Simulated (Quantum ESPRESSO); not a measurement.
# Resistivity of Ag from phonon scattering

Ag in the cubic space group Fm3̄m, with a = 4.003 Å. Computed with LDA in Quantum ESPRESSO: phonons by linear response on 4 × 4 × 4 wavevectors and couplings interpolated to a 32 × 32 × 32 mesh.

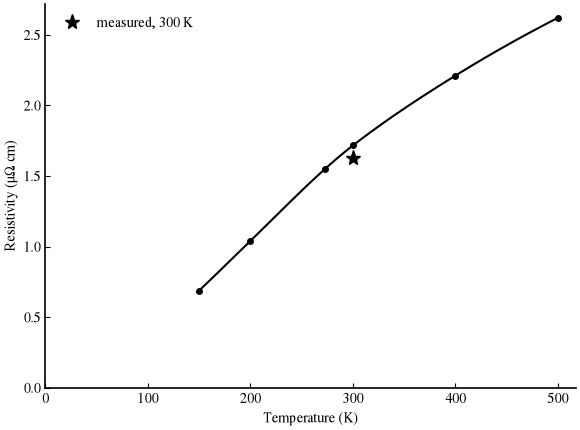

At 300 K scattering by phonons gives 1.72 μΩ cm. The measured resistivity of Ag is 1.63 μΩ cm, so the calculation is 5 % too high. Impurities, defects and surfaces, which add to the resistivity of a real sample, are left out.

Wall times in the study that this comes from, which may hold more runs than are used here (LDA, Ag, 1 atom, cutoff 1170.1 eV), all on 8 MPI ranks of Arm Neoverse N1, shared host:

| program | run | k-mesh | q-mesh | fine q-mesh | dense mesh | wall time |
| --- | --- | --- | --- | --- | --- | --- |
| Quantum ESPRESSO's pw.x | SCF | 12×12×12 | – | – | – | 11 s |
| Quantum ESPRESSO's ph.x | phonons by linear response | 12×12×12 | 4×4×4 | – | – | 23 min |
| Quantum ESPRESSO's epw.x | resistivity from the Boltzmann equation | 8×8×8 | 4×4×4 | 16×16×16 | 32×32×32 | 20 min |

Each time is that of one step. Some steps read the files of earlier runs, which need not all be listed here.

[This study's Quantum ESPRESSO runs used version 7.5.]
